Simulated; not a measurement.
# CH₂Al (quartet): wave-function methods side by side, cc-pVDZ, part 2 of 2

Gaussian basis; cc-pVDZ, core rule «outside noble gas», up to 6 orbitals frozen. The steps go on from the part before.

**10. CASSCF and MRCISD+Q, 9 electrons in 10 orbitals**

in.yaml

```yaml
crystal:
  periodic: [false, false, false]
  atoms:
    - {symbol: Al, position_ang: [0.000000, -0.107766, 0.567543]}
    - {symbol: C, position_ang: [0.000000, 0.196499, -1.243154]}
    - {symbol: H, position_ang: [0.000000, 0.856616, 1.824835]}
    - {symbol: H, position_ang: [0.000000, -0.313339, -2.203862]}
basis:
  gaussian: {orbitals: cc-pVDZ}
magnetization: {spin_polarized: false, initial_magnetization: 3}
correlation: {method: fic_mrcisd_q, electrons: outside_noble_gas, active_space: {window: {electrons: 9, orbitals: 10}, shells: [{species: Al, l: s, shell: 3}, {species: Al, l: p, shell: 3}, {species: C, l: s, shell: 2}, {species: C, l: p, shell: 2}, {species: H, l: s, shell: 1}]}}
```

The run is started by

```
$ dft run in.yaml --threads 2 --pin off --events-out ev --progress --plain --max-ram 24576MiB --backend cuda --devices 0, --max-vram 18GiB
```

Standard output:

```text
Functional definition: HF
  name "HF"
  cite "Fock, Z. Phys. 61, 126 (1930) doi:10.1007/BF01340294"
  parent pbe
  exchange = exact_x
  correlation = 0
770 factors; integrals over basis functions are off by at most 1.8e-7 eV
mean field evaluation 1: about -7640.1012 eV, gradient 1.1e1 eV
mean field evaluation 2: about -7640.1033 eV, gradient 1.1e1 eV
mean field evaluation 4: about -7641.1466 eV, gradient 9.2e-1 eV
mean field evaluation 8: about -7641.1616 eV, gradient 1.5e-3 eV
mean field -7641.16156689 eV, -280.8075082180 hartree, gradient 1.0e-6 eV, S^2 3.750000; 0 other end points of the search recorded, 0 dependent functions left out
reference -7641.16156689 eV, -280.8075082180 hartree; 12, 9 occupied and 30, 33 virtual orbitals, 770 factors
state -7642.87310674 eV, -280.8704061473 hartree
contracted CI cycle   1: correlation 0.00000000 eV, 0.0000000000 hartree, residual 1.34e1 eV
contracted CI cycle   2: correlation -2.65443647 eV, -0.0975487410 hartree, residual 2.67e0 eV
contracted CI cycle   3: correlation -2.76720783 eV, -0.1016930121 hartree, residual 6.20e-1 eV
contracted CI cycle   4: correlation -2.77367715 eV, -0.1019307553 hartree, residual 1.71e-1 eV
contracted CI cycle   5: correlation -2.77416849 eV, -0.1019488116 hartree, residual 4.82e-2 eV
contracted CI cycle   6: correlation -2.77421079 eV, -0.1019503661 hartree, residual 1.62e-2 eV
contracted CI cycle   7: correlation -2.77421563 eV, -0.1019505441 hartree, residual 5.24e-3 eV
contracted CI cycle   8: correlation -2.77421611 eV, -0.1019505617 hartree, residual 1.62e-3 eV
contracted CI cycle   9: correlation -2.77421616 eV, -0.1019505633 hartree, residual 4.88e-4 eV
state -7642.87310674 eV, -280.8704061473 hartree; corrected -7645.79245431 eV, -280.9776901915 hartree
Total energy: -7645.79245431 eV, -280.9776901915 hartree
Checks for a lower state left out: starts, orbital_swaps
```

Wall time 13 s (1 × H100 (card shared with other runs) with 2 threads of AMD EPYC 7R13, shared host); peak host memory 0.86 GiB.

From the report: 12,656 determinants; active occupations 1.98, 1.98, 1.97, 1.00, 1.00, 0.99, 0.03, 0.02, 0.01, 0.01.

**11. CASSCF and NEVPT2, 9 electrons in 10 orbitals**

in.yaml

```yaml
crystal:
  periodic: [false, false, false]
  atoms:
    - {symbol: Al, position_ang: [0.000000, -0.107766, 0.567543]}
    - {symbol: C, position_ang: [0.000000, 0.196499, -1.243154]}
    - {symbol: H, position_ang: [0.000000, 0.856616, 1.824835]}
    - {symbol: H, position_ang: [0.000000, -0.313339, -2.203862]}
basis:
  gaussian: {orbitals: cc-pVDZ}
magnetization: {spin_polarized: false, initial_magnetization: 3}
correlation: {method: sc_nevpt2, electrons: outside_noble_gas, active_space: {window: {electrons: 9, orbitals: 10}, shells: [{species: Al, l: s, shell: 3}, {species: Al, l: p, shell: 3}, {species: C, l: s, shell: 2}, {species: C, l: p, shell: 2}, {species: H, l: s, shell: 1}]}}
```

The run is started by

```
$ dft run in.yaml --threads 1 --pin off --events-out ev --progress --plain --max-ram 4096MiB --backend cpu
```

Standard output:

```text
Functional definition: HF
  name "HF"
  cite "Fock, Z. Phys. 61, 126 (1930) doi:10.1007/BF01340294"
  parent pbe
  exchange = exact_x
  correlation = 0
770 factors; integrals over basis functions are off by at most 1.8e-7 eV
mean field evaluation 1: about -7640.1012 eV, gradient 1.1e1 eV
mean field evaluation 2: about -7640.1033 eV, gradient 1.1e1 eV
mean field evaluation 4: about -7641.1466 eV, gradient 9.2e-1 eV
mean field evaluation 8: about -7641.1616 eV, gradient 1.5e-3 eV
mean field -7641.16156689 eV, -280.8075082180 hartree, gradient 1.0e-6 eV, S^2 3.750000; 0 other end points of the search recorded, 0 dependent functions left out
reference -7641.16156689 eV, -280.8075082180 hartree; 12, 9 occupied and 30, 33 virtual orbitals, 770 factors
state -7642.87310674 eV, -280.8704061473 hartree
state -7642.87310674 eV, -280.8704061473 hartree; corrected -7645.02427701 eV, -280.9494601965 hartree
Total energy: -7645.02427701 eV, -280.9494601965 hartree
Checks for a lower state left out: starts, orbital_swaps
```

Wall time 2.9 s (1 thread of AMD EPYC 7R13, shared host).

From the report: 12,656 determinants; active occupations 1.98, 1.98, 1.97, 1.00, 1.00, 0.99, 0.03, 0.02, 0.01, 0.01.

**12. How many determinants matter**

Natural occupations of the CASSCF valence state about the gap (report; correlated orbitals 1 to 10): 1.981, 1.976, 1.972, 1.001, 0.999, 0.993, 0.029, 0.023, 0.015, 0.011. The count of effectively unpaired electrons, Σ n²(2 − n)², is 3.01; a single determinant of this spin has 3.

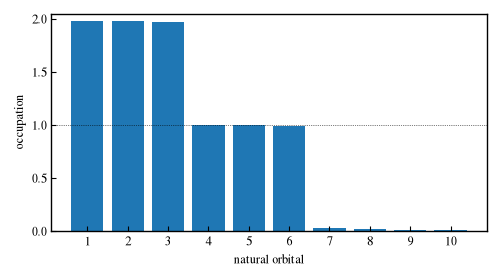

Natural occupations of the CASSCF valence state.

**13. The ladder**

The yardstick is RCCSDTQ, where the cluster series has nearly closed. Rows without a time come out of other runs: HF, MP2 and CCSD of CCSD(T), CCSDT of CCSDT(Q), CASSCF and MRCISD of the multireference runs. The times of RCCSD(T), UCCSD(T) include forces.

| method | energy from the lowest RHF (meV) | from RCCSDTQ (meV) | time |
| --- | --- | --- | --- |
| RHF | 0.0 | +4649.3 |  |
| UHF | -182.7 | +4466.6 |  |
| RMP2 | -3693.9 | +955.4 |  |
| UMP2 | -3701.1 | +948.2 |  |
| CISD | -4301.5 | +347.8 | 2.2 s |
| RCCSD | -4525.4 | +123.9 |  |
| UCCSD | -4529.5 | +119.8 |  |
| RCCSD(T) | -4620.3 | +29.0 | 2.1 s |
| UCCSD(T) | -4621.4 | +27.9 | 2 s |
| BCCD(T) | -4620.7 | +28.6 | 1.3 s |
| RCCSDT | -4643.7 | +5.6 |  |
| UCCSDT | -4645.0 | +4.3 |  |
| RCCSDT(Q) | -4648.6 | +0.7 | 12 s |
| UCCSDT(Q) | -4649.8 | -0.5 | 10 s |
| RCCSDTQ | -4649.3 | 0 | 57 s (GPU) |
| CASSCF valence | -1711.6 | +2937.7 |  |
| NEVPT2 valence | -3862.8 | +786.5 | 2.9 s |
| MRCISD valence | -4485.8 | +163.5 |  |
| MRCISD+Q valence | -4631.0 | +18.3 | 13 s (GPU) |

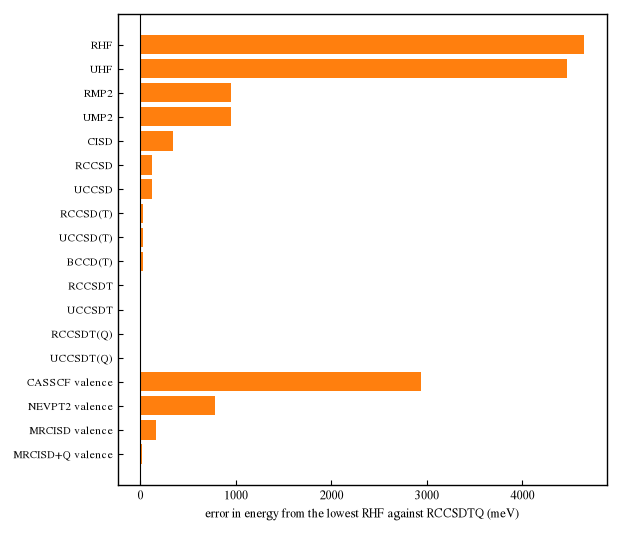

How far each level lands from RCCSDTQ.

Some runs used a GPU and others CPU threads alone; cost is compared among the CPU runs only.

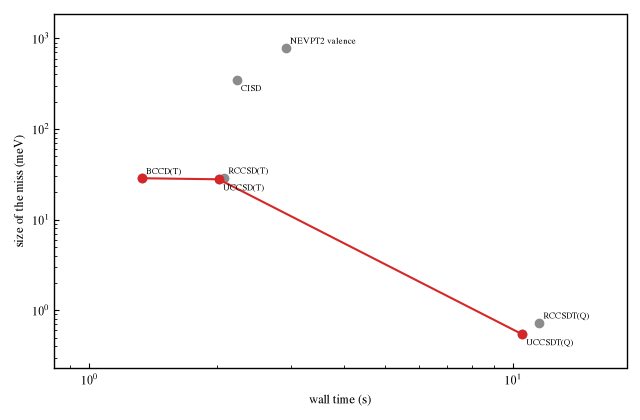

Accuracy for the time spent; red marks the levels that beat every quicker one drawn. Times are from a shared host.

**14. Outcome**

What follows sums up all 2 parts.

```
                         quantity                                                                                value
     RCCSDTQ below the RHF energy                                                                           -4.6493 eV
                RMP2 from RCCSDTQ                                                                           +955.4 meV
                UMP2 from RCCSDTQ                                                                           +948.2 meV
               RCCSD from RCCSDTQ                                                                           +123.9 meV
            RCCSD(T) from RCCSDTQ                                                                            +29.0 meV
            UCCSD(T) from RCCSDTQ                                                                            +27.9 meV
           RCCSDT(Q) from RCCSDTQ                                                                             +0.7 meV
           UCCSDT(Q) from RCCSDTQ                                                                             -0.5 meV
      NEVPT2 valence from RCCSDTQ                                                                           +786.5 meV
    MRCISD+Q valence from RCCSDTQ                                                                            +18.3 meV
levels within 1 kcal/mol (43 meV)  RCCSD(T), UCCSD(T), BCCD(T), RCCSDT, UCCSDT, RCCSDT(Q), UCCSDT(Q), MRCISD+Q valence
                    T1 diagnostic                                                                                0.023
   effectively unpaired electrons                                                                                 3.01
```

**Reading.** RCCSD(T) lands +29.0 meV from the yardstick (0.6 % of the correlation energy). One determinant dominates. Of the multireference levels listed MRCISD+Q valence comes nearest in total energy (+18.3 meV), which doesn't show that its space is the better one. These misses are within one basis, not against nature; the frozen cores of restricted and unrestricted runs differ, which can shift their rows.

UCCSDT(Q) reaches 0.5 meV from the reference in 10 s; the quickest level in the cost chart, BCCD(T), takes 1.3 s and misses by 28.6 meV.
